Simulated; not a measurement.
Single-point calculation of C4H9Cl3OSi (charge −2)

The run: single-point calculation of C4H9Cl3OSi, charge −2. Method and program: RKS B97/def2-SVP.

Some settings of this run were made unusual or wrong on purpose. The geometry comes from this level: PBE0-D4/def2-TZVP. Figures and captions count atoms from 1; the log counts them from 0 in places.

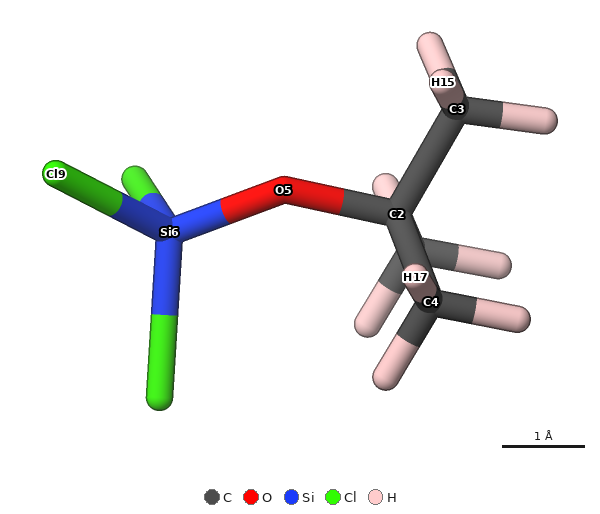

**Figure 1.** The structure (stick view, seen at a tilt; atoms are numbered from 1 in the order of the input). Bond lengths as drawn: Cl–Si 2.02 to 2.04 Å, C–C 1.52 Å, C–H 1.09 Å, C–O 1.44 Å and O–Si 1.60 Å.

**What the run reported**

- outcome: converged
- total energy: −51756.9043 eV
- SCF solution under orbital rotations: stable
- largest force (length of the vector): 4.871 eV/Å
- hardware: 4 CPU threads, shared host
- wall time: 27 s (CPU time 1.7 min)
- peak memory: 1.1 GiB

This input holds a deliberate fault: charge. The run converged all the same; its numbers are those of the faulty input and shouldn't be used.

**Input**
```yaml
crystal:
  periodic: [false, false, false]
  atoms:
    - {symbol: C, position_ang: [0.497291, -0.240044, -1.379070]}
    - {symbol: C, position_ang: [0.312207, -0.349213, 0.124170]}
    - {symbol: C, position_ang: [1.652587, -0.452502, 0.827688]}
    - {symbol: C, position_ang: [-0.586183, -1.518600, 0.485858]}
    - {symbol: O, position_ang: [-0.299920, 0.849559, 0.646416]}
    - {symbol: Si, position_ang: [-1.344692, 1.937195, 0.124414]}
    - {symbol: Cl, position_ang: [-0.524945, 3.210136, -1.235953]}
    - {symbol: Cl, position_ang: [-2.991889, 1.102025, -0.740071]}
    - {symbol: Cl, position_ang: [-1.930141, 3.013420, 1.735917]}
    - {symbol: H, position_ang: [-0.463146, -0.142051, -1.890659]}
    - {symbol: H, position_ang: [1.119247, 0.619608, -1.633901]}
    - {symbol: H, position_ang: [0.985970, -1.140518, -1.756518]}
    - {symbol: H, position_ang: [2.176117, -1.358057, 0.514463]}
    - {symbol: H, position_ang: [2.275958, 0.410846, 0.588211]}
    - {symbol: H, position_ang: [1.510872, -0.487930, 1.909100]}
    - {symbol: H, position_ang: [-0.125242, -2.457863, 0.172816]}
    - {symbol: H, position_ang: [-0.745150, -1.553381, 1.565043]}
    - {symbol: H, position_ang: [-1.556341, -1.431130, -0.006023]}
basis:
  gaussian: {orbitals: def2-SVP, nuclear_model: gaussian}
total_charge: -2
hamiltonian: {xc: {name: B97}}
output: {forces: true}
```

Command:
```bash
dft run in.yaml --threads 4 --pin off --events-out ev --progress --plain --max-ram 66560MiB --backend cpu
```

**What the program printed**
```
Functional definition: B97
  name "B97"
  cite "Becke, J. Chem. Phys. 107, 8554 (1997) doi:10.1063/1.475007"
  parameter cx = 0.1943
  parameter cx0 = 0.8094
  parameter cx1 = 0.5073
  parameter cx2 = 0.7481
  parameter css0 = 0.1737
  parameter css1 = 2.3487
  parameter css2 = -2.4868
  parameter cos0 = 0.9454
  parameter cos1 = 0.7471
  parameter cos2 = -4.5961
  exchange = spin_sum(e_x_unif_s*poly(b97_u_x, cx0, cx1, cx2)) + cx*exact_x
  correlation = spin_sum(e_c_pw_same_spin*poly(b97_u_same, css0, css1, css2))
      + integral(e_c_pw_opposite_spin*poly(b97_u_opposite, cos0, cos1, cos2))
1819 factors; integrals over basis functions are off by at most 1.6e-3 eV
mean field evaluation 1: about -51744.9851 eV, gradient 6.1e1 eV
mean field evaluation 2: about -51718.5591 eV, gradient 1.1e2 eV
mean field evaluation 4: about -51750.3841 eV, gradient 3.4e1 eV
mean field evaluation 8: about -51756.5998 eV, gradient 6.1e-1 eV
mean field evaluation 16: about -51756.9043 eV, gradient 5.3e-2 eV
mean field evaluation 32: about -51756.2905 eV, gradient 4.1e-1 eV
a density is far from that of the atoms, so the factors are made again for it
1900 factors; integrals over basis functions are off by at most 1.5e-3 eV
mean field -51756.90422507 eV, -1902.0311481817 hartree, gradient 3.7e-5 eV, S^2 0.000000; 0 other end points of the search recorded, 0 dependent functions left out
the calculation of the forces begins
reference -51756.90425199 eV, -1902.0311491708 hartree; 54, 54 occupied and 133, 133 virtual orbitals, 1900 factors
Total energy: -51756.90425199 eV, -1902.0311491708 hartree
Atom 0 at     0.497291    -0.240044    -1.379070 Å, force    -0.220053     0.298163     0.078706 eV/Å
Atom 1 at     0.312207    -0.349213     0.124170 Å, force     0.016825     0.172408     0.243046 eV/Å
Atom 2 at     1.652587    -0.452502     0.827688 Å, force    -0.298626     0.281981     0.053778 eV/Å
Atom 3 at    -0.586183    -1.518600     0.485858 Å, force    -0.143273     0.318760     0.015100 eV/Å
Atom 4 at    -0.299920     0.849559     0.646416 Å, force     1.512785    -1.331046     1.257078 eV/Å
Atom 5 at    -1.344692     1.937195     0.124414 Å, force     0.673912    -1.022058    -0.127309 eV/Å
Atom 6 at    -0.524945     3.210136    -1.235953 Å, force     1.948825     2.996850    -3.079515 eV/Å
Atom 7 at    -2.991889     1.102025    -0.740071 Å, force    -3.764014    -1.872174    -1.878706 eV/Å
Atom 8 at    -1.930141     3.013420     1.735917 Å, force    -1.232832     2.472847     4.011315 eV/Å
Atom 9 at    -0.463146    -0.142051    -1.890659 Å, force    -0.465701     0.008857    -0.236910 eV/Å
Atom 10 at     1.119247     0.619608    -1.633901 Å, force     0.424896     0.453761    -0.127810 eV/Å
Atom 11 at     0.985970    -1.140518    -1.756518 Å, force     0.594007    -1.061816    -0.380975 eV/Å
Atom 12 at     2.176117    -1.358057     0.514463 Å, force     0.684103    -1.160328    -0.394938 eV/Å
Atom 13 at     2.275958     0.410846     0.588211 Å, force     0.432121     0.596183    -0.199167 eV/Å
Atom 14 at     1.510872    -0.487930     1.909100 Å, force    -0.110114    -0.054443     0.717697 eV/Å
Atom 15 at    -0.125242    -2.457863     0.172816 Å, force     0.555997    -1.085549    -0.363382 eV/Å
Atom 16 at    -0.745150    -1.553381     1.565043 Å, force    -0.055243    -0.028073     0.724722 eV/Å
Atom 17 at    -1.556341    -1.431130    -0.006023 Å, force    -0.553614     0.015677    -0.312730 eV/Å
Dipole moment:    -1.175980     1.539814    -0.081904 e Å
```

Hardware: 4 threads of AMD EPYC 7R13. The machine was shared with other jobs. The program was a development build.
